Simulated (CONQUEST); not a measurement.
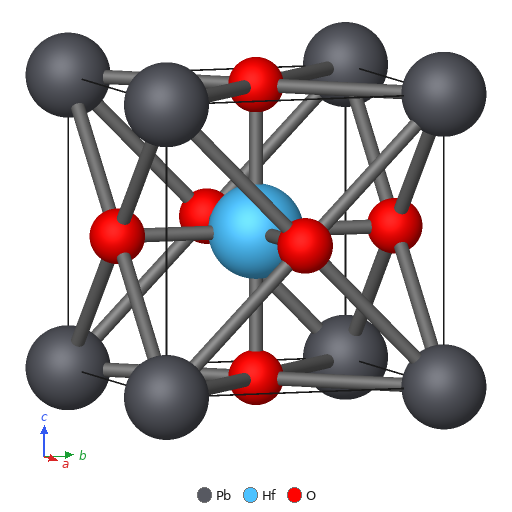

System: HfPbO₃, space group Pm-3m (No. 221). The picture shows the conventional cell.

Structure:
```
CELL_PARAMETERS angstrom
4.15548 0.00000 0.00000
0.00000 4.15548 0.00000
0.00000 0.00000 4.15548
ATOMIC_POSITIONS crystal
Pb 0.00000 0.00000 0.00000
Hf 0.50000 0.50000 0.50000
O 0.00000 0.50000 0.50000
O 0.50000 0.00000 0.50000
O 0.50000 0.50000 0.00000
```

How it was computed, with CONQUEST 1.3: DFT in numerical atomic orbitals with pseudopotentials, no spin polarisation; energies at scaled volumes of the given cell, shape and fractions fixed, counted from the fit's minimum, third-order Birch-Murnaghan fit. Level: PBE.

- k mesh: 7×7×7
- occupations: Fermi–Dirac
- smearing width: 0.05 eV
- potentials: PseudoDojo NC PBE
- program settings: basis DZ, grid points 48,48,48

Predict the energy and pressure against volume. The volume takes the values 13.49, 13.78, 14.06, 14.35, 14.64, 14.93, 15.21 Å³/atom.

A third-order Birch–Murnaghan fit gives V0 = 14.35 Å³/atom, B0 = 170 GPa and B′ = 3.5. The energy is 29.73 meV/atom at volume 13.49 Å³/atom and 25.56 meV/atom at 15.21 Å³/atom; the lowest computed point is at volume 14.35 Å³/atom (0.40 meV/atom). The pressure falls from 12.33 GPa at volume 13.49 Å³/atom to −9.19 GPa at 15.21 Å³/atom, and changes sign near 14.37 Å³/atom.

| volume (Å³/atom) | energy (meV/atom) | pressure (GPa) |
| --- | --- | --- |
| 13.49 | 29.73 | 12.33 |
| 13.78 | 12.20 | 7.21 |
| 14.06 | 3.18 | 3.07 |
| 14.35 | 0.40 | 0.20 |
| 14.64 | 2.86 | −3.08 |
| 14.93 | 11.51 | −6.46 |
| 15.21 | 25.56 | −9.19 |

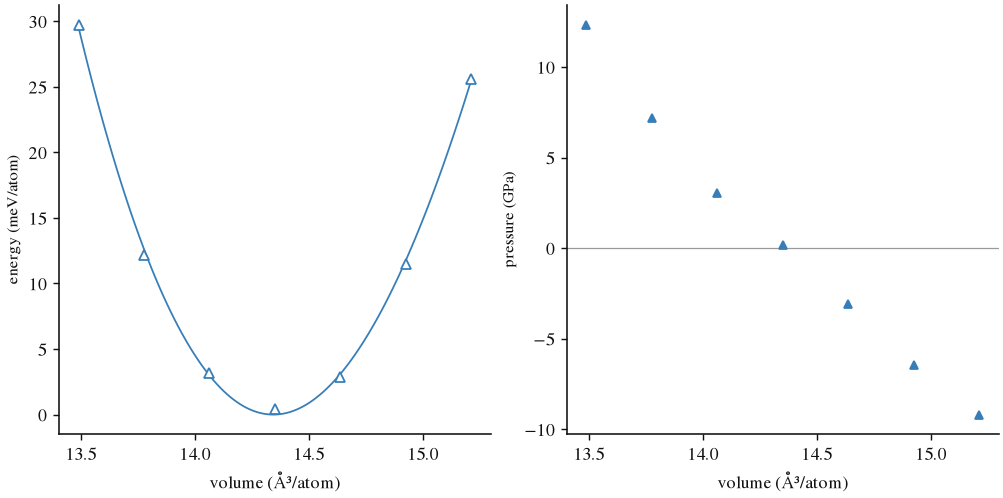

Limits of the calculation: small atomic basis; spin-orbit coupling left out, heavy elements.

Cost: the PBE equation of state behind this needed 7.8 min of wall time on one thread of Intel Xeon Platinum 8488C (Sapphire Rapids). The host was shared, so the time is rough.
